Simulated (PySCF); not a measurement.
**Run report: SnH4, geometry relaxation (part 1 of 3)**

The run: geometry relaxation of SnH4. Method and program: B3PW91/def2-mTZVPP, RKS, core potentials def2-svp (PySCF 2.14.0).

The atoms were displaced at random from an optimised geometry. Figures and captions count atoms from 1; the log counts them from 0 in places.

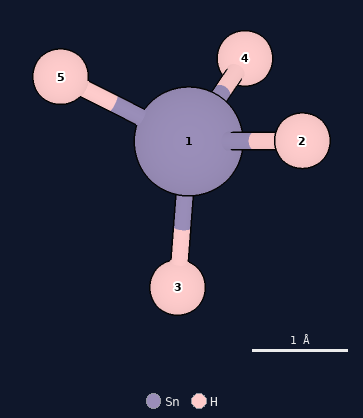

**Figure 1.** The structure as given in the input (ball-and-stick view, seen at a tilt; atoms are numbered from 1 in the order of the input). Sticks mark near contacts. Bond lengths as drawn: H–Sn 1.55 to 1.72 Å.

Summary

| quantity | value |
| --- | --- |
| outcome | converged |
| total energy | −216.782853 hartree |
| basis functions | 56 |
| HOMO | −8.98 eV |
| LUMO | 1.05 eV |
| dipole moment | 0.00 D |
| hardware | 1 thread of Intel Xeon @ 2.50GHz (Skylake/Cascade Lake), 189 GiB of memory available, shared host |
| wall time | 75 s |
| peak memory | 0.53 GiB |

Input file (job.py)
```python
# SnH4
from pyscf import gto, dft
from pyscf.geomopt.geometric_solver import kernel as optimise

mol = gto.Mole()
mol.atom = [
    ('Sn', (0.037423, -0.117763, -0.011819)),
    ('H', (0.084341, -0.007122, 1.640062)),
    ('H', (1.583025, 0.040892, -0.564745)),
    ('H', (-0.717110, 1.312632, -0.593980)),
    ('H', (-0.777453, -1.281583, -0.638208)),
]
mol.spin = 0
mol.max_memory = 1860
mol.ecp = {'Sn': 'def2-svp'}
mol.basis = 'def2-mtzvpp'
mol.verbose = 4
mol.build()

calc0 = dft.RKS(mol, xc='b3pw91')
calc0 = calc0.density_fit(auxbasis='def2-universal-jkfit')
converged, mol_eq = optimise(calc0, maxsteps=100, convergence_set='GAU_TIGHT')
print('converged:', converged)
print(mol_eq.tostring())

calc0.reset(mol_eq)
mol = mol_eq
calc0.kernel()
e_tot = calc0.e_tot
print('E = %.10f Eh' % e_tot)
```

Launched with:
```bash
OMP_NUM_THREADS=1 python job.py
```

Output
```
PySCF version 2.14.0

[INPUT] num. atoms = 5
[INPUT] num. electrons = 26
[INPUT] charge = 0
[INPUT] spin (= nelec alpha-beta = 2S) = 0
[INPUT] symmetry False subgroup None
[INPUT] Mole.unit = angstrom
[INPUT] Symbol           X                Y                Z      unit          X                Y                Z       unit  Magmom
[INPUT]  1 Sn     0.037423000000  -0.117763000000  -0.011819000000 AA    0.070719220760  -0.222539817607  -0.022334673066 Bohr   0.0
[INPUT]  2 H      0.084341000000  -0.007122000000   1.640062000000 AA    0.159381391072  -0.013458629459   3.099268007306 Bohr   0.0
[INPUT]  3 H      1.583025000000   0.040892000000  -0.564745000000 AA    2.991483698340   0.077274680686  -1.067213380217 Bohr   0.0
[INPUT]  4 H     -0.717110000000   1.312632000000  -0.593980000000 AA   -1.355141501187   2.480514982340  -1.122459523469 Bohr   0.0
[INPUT]  5 H     -0.777453000000  -1.281583000000  -0.638208000000 AA   -1.469173244721  -2.421840875898  -1.206038330506 Bohr   0.0

nuclear repulsion = 29.5459972441315
number of shells = 26
number of NR pGTOs = 105
number of NR cGTOs = 56
basis = def2-mtzvpp
ecp = {'Sn': 'def2-svp'}
Create scanner for <class 'pyscf.df.grad.rks.Gradients'>
Create scanner for <class 'pyscf.df.df_jk.DFRKS'>

#|     Arguments passed to driver run_optimizer():      |#
convergence_set           GAU_TIGHT
customengine              <pyscf.geomopt.geometric_solver.PySCFEngine object>
maxiter                   100
----------------------------------------------------------
Custom engine selected.
Bonds will be generated from interatomic distances less than 1.20 times sum of covalent radii
15 internal coordinates being used (instead of 15 Cartesians)
Internal coordinate system (atoms numbered from 1):
Distance 1-2
Distance 1-3
Distance 1-4
Distance 1-5
Angle 2-1-3
Angle 2-1-4
Angle 2-1-5
Angle 3-1-4
Angle 3-1-5
Angle 4-1-5
Translation-X 1-5
Translation-Y 1-5
Translation-Z 1-5
Rotation-A 1-5
Rotation-B 1-5
Rotation-C 1-5
<class 'geometric.internal.Distance'> : 4
<class 'geometric.internal.Angle'> : 6
<class 'geometric.internal.TranslationX'> : 1
<class 'geometric.internal.TranslationY'> : 1
<class 'geometric.internal.TranslationZ'> : 1
<class 'geometric.internal.RotationA'> : 1
<class 'geometric.internal.RotationB'> : 1
<class 'geometric.internal.RotationC'> : 1
> ===== Optimization Info: ====
> Job type: Energy minimization
> Maximum number of optimization cycles: 100
> Initial / maximum trust radius (Angstrom): 0.100 / 0.300
> Convergence Criteria:
> Will converge when all 5 criteria are reached:
>  |Delta-E| < 1.00e-06
>  RMS-Grad  < 1.00e-05
>  Max-Grad  < 1.50e-05
>  RMS-Disp  < 4.00e-05
>  Max-Disp  < 6.00e-05
> === End Optimization Info ===

Geometry optimization cycle 1
Cartesian coordinates (Angstrom)
 Atom        New coordinates             dX        dY        dZ
  Sn   0.037423  -0.117763  -0.011819   -0.000000  0.000000  0.000000
   H   0.084341  -0.007122   1.640062    0.000000  0.000000  0.000000
   H   1.583025   0.040892  -0.564745    0.000000  0.000000  0.000000
   H  -0.717110   1.312632  -0.593980    0.000000  0.000000  0.000000
   H  -0.777453  -1.281583  -0.638208    0.000000  0.000000  0.000000

WARN: Mole.unit (angstrom) is changed to Bohr

New geometry
   1 Sn     0.037423000000  -0.117763000000  -0.011819000000 AA    0.070719220760  -0.222539817607  -0.022334673066 Bohr
   2 H      0.084341000000  -0.007122000000   1.640062000000 AA    0.159381391072  -0.013458629459   3.099268007306 Bohr
   3 H      1.583025000000   0.040892000000  -0.564745000000 AA    2.991483698340   0.077274680686  -1.067213380217 Bohr
   4 H     -0.717110000000   1.312632000000  -0.593980000000 AA   -1.355141501187   2.480514982340  -1.122459523469 Bohr
   5 H     -0.777453000000  -1.281583000000  -0.638208000000 AA   -1.469173244721  -2.421840875898  -1.206038330506 Bohr

******** <class 'pyscf.scf.hf.DFRKS_Scanner'> ********
method = DFRKS_Scanner
initial guess = minao
damping factor = 0
level_shift factor = 0
DIIS = <class 'pyscf.scf.diis.CDIIS'>
diis_start_cycle = 1
diis_space = 8
diis_damp = 0
SCF conv_tol = 1e-09
SCF conv_tol_grad = None
SCF max_cycles = 50
direct_scf = False
XC library pyscf.dft.libxc version 7.0.0
    S. Lehtola, C. Steigemann, M. J.T. Oliveira, and M. A.L. Marques.,  SoftwareX 7, 1–5 (2018)
XC functionals = b3pw91
radial grids:
    Treutler-Ahlrichs [JCP 102, 346 (1995); DOI:10.1063/1.469408] (M4) radial grids

becke partition: Becke, JCP 88, 2547 (1988); DOI:10.1063/1.454033
pruning grids: <function nwchem_prune>
grids dens level: 3
symmetrized grids: False
atomic radii adjust function: <function treutler_atomic_radii_adjust>
small_rho_cutoff = 0
Set gradient conv threshold to 3.16228e-05
Initial guess from minao.
tot grids = 61192
******** <class 'pyscf.df.df.DF'> ********
auxbasis = def2-universal-jkfit
init E= -179.818226766443
  HOMO = -0.798403805413661  LUMO = -0.434776340919379  gap/eV = 9.89481
cycle= 1 E= -215.593782699523  delta_E= -35.8  |g|= 2.51  |ddm|= 30.5
  HOMO = -0.13272680233831  LUMO = 0.111287317106094  gap/eV = 6.63996
cycle= 2 E= -214.866148830862  delta_E= 0.728  |g|= 3.79  |ddm|= 6.84
  HOMO = -0.295335282366552  LUMO = 0.0439494293545151  gap/eV = 9.23241
cycle= 3 E= -216.765732327718  delta_E= -1.9  |g|= 0.165  |ddm|=  2.6
  HOMO = -0.314017577599764  LUMO = 0.0254806715006497  gap/eV = 9.23822
cycle= 4 E= -216.771816374815  delta_E= -0.00608  |g|= 0.0225  |ddm|= 0.265
  HOMO = -0.316399659910025  LUMO = 0.0275855204271522  gap/eV = 9.36031
cycle= 5 E= -216.772037536086  delta_E= -0.000221  |g|= 0.00416  |ddm|= 0.0491
  HOMO = -0.315760763415066  LUMO = 0.0272031504960824  gap/eV = 9.33252
cycle= 6 E= -216.772044929393  delta_E= -7.39e-06  |g|= 0.000807  |ddm|= 0.00648
  HOMO = -0.315946928326169  LUMO = 0.0271923019467186  gap/eV = 9.33729
cycle= 7 E= -216.772045178533  delta_E= -2.49e-07  |g|= 4.45e-05  |ddm|= 0.00143
  HOMO = -0.315923471115476  LUMO = 0.0272081744303465  gap/eV = 9.33709
cycle= 8 E= -216.772045179143  delta_E= -6.11e-10  |g|= 6.62e-06  |ddm|= 6.66e-05
  HOMO = -0.315925045168  LUMO = 0.0272071644919025  gap/eV = 9.33710
Extra cycle  E= -216.772045179156  delta_E= -1.29e-11  |g|= 3.52e-06  |ddm|= 1.83e-05
converged SCF energy = -216.772045179156

******** <class 'pyscf.grad.rhf.Gradients_Scanner'> for <class 'pyscf.scf.hf.DFRKS_Scanner'> ********
unit = Eh/Bohr
grid_response = False
--------------- DFRKS_Scanner gradients ---------------
         x                y                z
0 Sn    -0.0116817552    -0.0516070030    -0.0088237251
1 H     0.0015681758     0.0029308583    -0.0138073329
2 H    -0.0165733250     0.0033434877     0.0060531660
3 H     0.0007382156     0.0005842102    -0.0021246767
4 H     0.0259500771     0.0447488063     0.0187060180
----------------------------------------------
cycle 1: E = -216.772045179  dE = -216.772  norm(grad) = 0.0802058
Step    0 : Gradient = 3.587e-02/5.501e-02 (rms/max) Energy = -216.7720451792
Hessian Eigenvalues: 5.00000e-02 5.00000e-02 5.00000e-02 ... 1.60000e-01 1.60000e-01 1.60000e-01

Geometry optimization cycle 2
Cartesian coordinates (Angstrom)
 Atom        New coordinates             dX        dY        dZ
  Sn   0.038016  -0.046146  -0.023160    0.000593  0.071617 -0.011341
   H   0.074377  -0.000198   1.694305   -0.009964  0.006924  0.054243
   H   1.668247   0.032414  -0.588211    0.085222 -0.008478 -0.023466
   H  -0.737344   1.377803  -0.579423   -0.020234  0.065171  0.014557
   H  -0.833144  -1.416836  -0.672384   -0.055691 -0.135253 -0.034176
New geometry
   1 Sn     0.038015962592  -0.046146062422  -0.023159817094 AA    0.071839757661  -0.087203419704  -0.043765711403 Bohr
   2 H      0.074376510731  -0.000198292292   1.694304741917 AA    0.140551235383  -0.000374718125   3.201771933775 Bohr
   3 H      1.668247307781   0.032413638975  -0.588210584455 AA    3.152530519749   0.061252900362  -1.111556908190 Bohr
   4 H     -0.737343582139   1.377803323790  -0.579422504450 AA   -1.393377429948   2.603670935478  -1.094949843819 Bohr
   5 H     -0.833143668823  -1.416835635566  -0.672384358575 AA   -1.574413356491  -2.677431314745  -1.270622288148 Bohr

******** <class 'pyscf.scf.hf.DFRKS_Scanner'> ********
method = DFRKS_Scanner
initial guess = minao
damping factor = 0
level_shift factor = 0
DIIS = <class 'pyscf.scf.diis.CDIIS'>
diis_start_cycle = 1
diis_space = 8
diis_damp = 0
SCF conv_tol = 1e-09
SCF conv_tol_grad = None
SCF max_cycles = 50
direct_scf = False
XC library pyscf.dft.libxc version 7.0.0
    S. Lehtola, C. Steigemann, M. J.T. Oliveira, and M. A.L. Marques.,  SoftwareX 7, 1–5 (2018)
XC functionals = b3pw91
radial grids:
    Treutler-Ahlrichs [JCP 102, 346 (1995); DOI:10.1063/1.469408] (M4) radial grids

becke partition: Becke, JCP 88, 2547 (1988); DOI:10.1063/1.454033
pruning grids: <function nwchem_prune>
grids dens level: 3
symmetrized grids: False
atomic radii adjust function: <function treutler_atomic_radii_adjust>
small_rho_cutoff = 0
Set gradient conv threshold to 3.16228e-05
tot grids = 61192
******** <class 'pyscf.df.df.DF'> ********
auxbasis = def2-universal-jkfit
init E= -216.717495411798
  HOMO = -0.351287095183425  LUMO = -0.00910612363631813  gap/eV = 9.31122
cycle= 1 E= -216.780389155011  delta_E= -0.0629  |g|= 0.0475  |ddm|= 0.211
  HOMO = -0.32069522006374  LUMO = 0.0309102549590925  gap/eV = 9.56767
cycle= 2 E= -216.78097319277  delta_E= -0.000584  |g|= 0.04  |ddm|= 0.162
  HOMO = -0.324060286046295  LUMO = 0.0247885255897549  gap/eV = 9.49266
cycle= 3 E= -216.781498673354  delta_E= -0.000525  |g|= 0.00608  |ddm|= 0.0627
  HOMO = -0.324403842171336  LUMO = 0.0239281758706822  gap/eV = 9.47860
cycle= 4 E= -216.781503769758  delta_E= -5.1e-06  |g|= 0.000814  |ddm|= 0.00708
  HOMO = -0.324761516744181  LUMO = 0.0237978697631194  gap/eV = 9.48478
cycle= 5 E= -216.781504003708  delta_E= -2.34e-07  |g|= 0.000221  |ddm|= 0.00162
  HOMO = -0.324730008398783  LUMO = 0.0237965241581994  gap/eV = 9.48389
cycle= 6 E= -216.7815040212  delta_E= -1.75e-08  |g|= 2.52e-05  |ddm|= 0.000395
  HOMO = -0.324728028679801  LUMO = 0.0237965062873933  gap/eV = 9.48384
cycle= 7 E= -216.781504021455  delta_E= -2.55e-10  |g|= 3.48e-06  |ddm|= 5.27e-05
  HOMO = -0.3247285646733  LUMO = 0.0237968166944986  gap/eV = 9.48386
Extra cycle  E= -216.781504021459  delta_E= -4.55e-12  |g|= 2.43e-06  |ddm|= 8.9e-06
converged SCF energy = -216.781504021459

******** <class 'pyscf.grad.rhf.Gradients_Scanner'> for <class 'pyscf.scf.hf.DFRKS_Scanner'> ********
unit = Eh/Bohr
grid_response = False
--------------- DFRKS_Scanner gradients ---------------
         x                y                z
0 Sn     0.0003002770     0.0004270624     0.0040080501
1 H     0.0014200365     0.0026681596     0.0038065309
2 H     0.0054167958     0.0030688612    -0.0011379126
3 H     0.0001295842     0.0016865955    -0.0007973050
4 H    -0.0072651564    -0.0078521586    -0.0058790978
----------------------------------------------
cycle 2: E = -216.781504021  dE = -0.00945884  norm(grad) = 0.0152485
Step    1 : Displace = 9.345e-02/1.502e-01 (rms/max) Trust = 1.000e-01 (=) Grad = 6.819e-03/1.221e-02 (rms/max) E (change) = -216.7815040215 (-9.459e-03) Quality = 0.705
Hessian Eigenvalues: 5.00000e-02 5.00000e-02 5.00000e-02 ... 1.60000e-01 1.60000e-01 1.94665e-01

Geometry optimization cycle 3
Cartesian coordinates (Angstrom)
 Atom        New coordinates             dX        dY        dZ
  Sn   0.039667  -0.025844  -0.029342    0.001651  0.020302 -0.006182
   H   0.062408  -0.021157   1.675977   -0.011968 -0.020958 -0.018328
   H   1.652685   0.006899  -0.591153   -0.015563 -0.025515 -0.002942
   H  -0.747985   1.384402  -0.580292   -0.010641  0.006599 -0.000869
   H  -0.796696  -1.397197  -0.644082    0.036448  0.019639  0.028302
New geometry
   1 Sn     0.039667338534  -0.025843865763  -0.029341573447 AA    0.074960405919  -0.048837828292  -0.055447537879 Bohr
   2 H      0.062408385154  -0.021156663935   1.675976839238 AA    0.117934755818  -0.039980300547   3.167137217273 Bohr
   3 H      1.652684686465   0.006898667351  -0.591152841382 AA    3.123121427682   0.013036591917  -1.117116967971 Bohr
   4 H     -0.747984743465   1.384402053369  -0.580291713545 AA   -1.413486310501   2.616140727153  -1.096592410954 Bohr
   5 H     -0.796695845354  -1.397196723227  -0.644082431133 AA   -1.505536952297  -2.640319149039  -1.217139396486 Bohr

******** <class 'pyscf.scf.hf.DFRKS_Scanner'> ********
method = DFRKS_Scanner
initial guess = minao
damping factor = 0
level_shift factor = 0
DIIS = <class 'pyscf.scf.diis.CDIIS'>
diis_start_cycle = 1
diis_space = 8
diis_damp = 0
SCF conv_tol = 1e-09
SCF conv_tol_grad = None
SCF max_cycles = 50
direct_scf = False
XC library pyscf.dft.libxc version 7.0.0
    S. Lehtola, C. Steigemann, M. J.T. Oliveira, and M. A.L. Marques.,  SoftwareX 7, 1–5 (2018)
XC functionals = b3pw91
radial grids:
    Treutler-Ahlrichs [JCP 102, 346 (1995); DOI:10.1063/1.469408] (M4) radial grids

becke partition: Becke, JCP 88, 2547 (1988); DOI:10.1063/1.454033
pruning grids: <function nwchem_prune>
grids dens level: 3
symmetrized grids: False
atomic radii adjust function: <function treutler_atomic_radii_adjust>
small_rho_cutoff = 0
Set gradient conv threshold to 3.16228e-05
tot grids = 61192
******** <class 'pyscf.df.df.DF'> ********
auxbasis = def2-universal-jkfit
init E= -216.796626805209
  HOMO = -0.320730193978029  LUMO = 0.0413429597888935  gap/eV = 9.85251
cycle= 1 E= -216.782617370536  delta_E= 0.014  |g|= 0.00837  |ddm|= 0.0369
  HOMO = -0.329074323230874  LUMO = 0.033304902236886  gap/eV = 9.86084
cycle= 2 E= -216.782635850358  delta_E= -1.85e-05  |g|= 0.00758  |ddm|= 0.0312
  HOMO = -0.328222436872189  LUMO = 0.034213581937085  gap/eV = 9.86239
cycle= 3 E= -216.782649689041  delta_E= -1.38e-05  |g|= 0.0011  |ddm|= 0.0117
  HOMO = -0.327983830752255  LUMO = 0.0344289671936375  gap/eV = 9.86175
cycle= 4 E= -216.782649864438  delta_E= -1.75e-07  |g|= 9.04e-05  |ddm|= 0.0013
  HOMO = -0.327941012757061  LUMO = 0.0344483881846895  gap/eV = 9.86112
cycle= 5 E= -216.782649867778  delta_E= -3.34e-09  |g|= 3.34e-05  |ddm|= 0.000176
  HOMO = -0.327944708199857  LUMO = 0.0344501290872927  gap/eV = 9.86127
cycle= 6 E= -216.782649868299  delta_E= -5.21e-10  |g|= 5.33e-06  |ddm|= 5.57e-05
  HOMO = -0.327944043221387  LUMO = 0.0344502348490906  gap/eV = 9.86125
Extra cycle  E= -216.782649868305  delta_E= -5.91e-12  |g|= 4.46e-06  |ddm|= 1.69e-05
converged SCF energy = -216.782649868305

******** <class 'pyscf.grad.rhf.Gradients_Scanner'> for <class 'pyscf.scf.hf.DFRKS_Scanner'> ********
unit = Eh/Bohr
grid_response = False
```
